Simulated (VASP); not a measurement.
# Bands of Mg₂Ge along high-symmetry lines, by element

Mg₂Ge in the cubic space group Fm3̄m; a = 6.369 Å. Calculated in VASP with the PBE0 functional (a plane-wave cutoff of 360 eV and 4 × 4 × 4 k-points). The size of the dots shows how much of each state lies on each element, as shares of the weight projected on atoms.

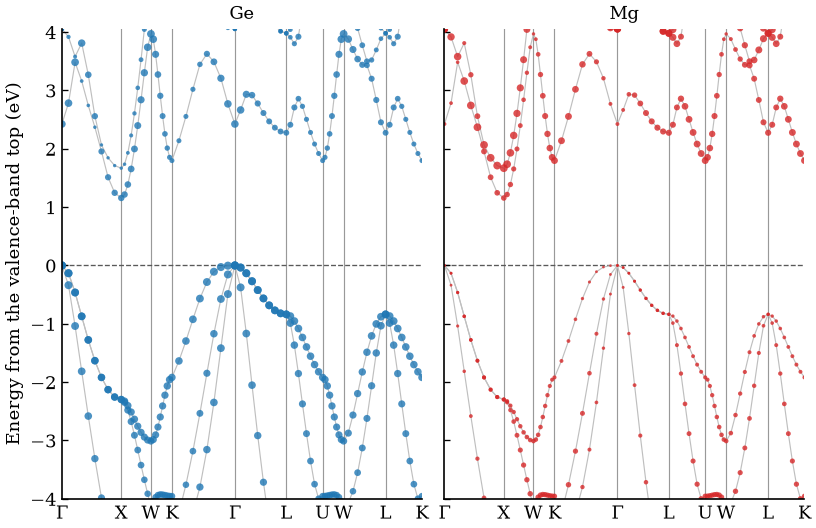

At the valence-band top, at Γ, 91 % of the weight lies on Ge and 9 % on Mg. At the conduction-band bottom, at X, 57 % of the weight lies on Ge and 43 % on Mg. Along this path the valence-band top lies at Γ and the conduction-band bottom at X. The gap between them is 1.16 eV and indirect; the smallest vertical gap is 2.42 eV, at Γ. Spin–orbit coupling isn't included.

Cost of the run (VASP, SCF and bands, PBE0, Mg2Ge, 3 atoms, k-mesh 4×4×4, cutoff 360 eV): 3.3 min of wall time on 4 MPI ranks of Intel Xeon Platinum 8559C (Emerald Rapids), shared host.
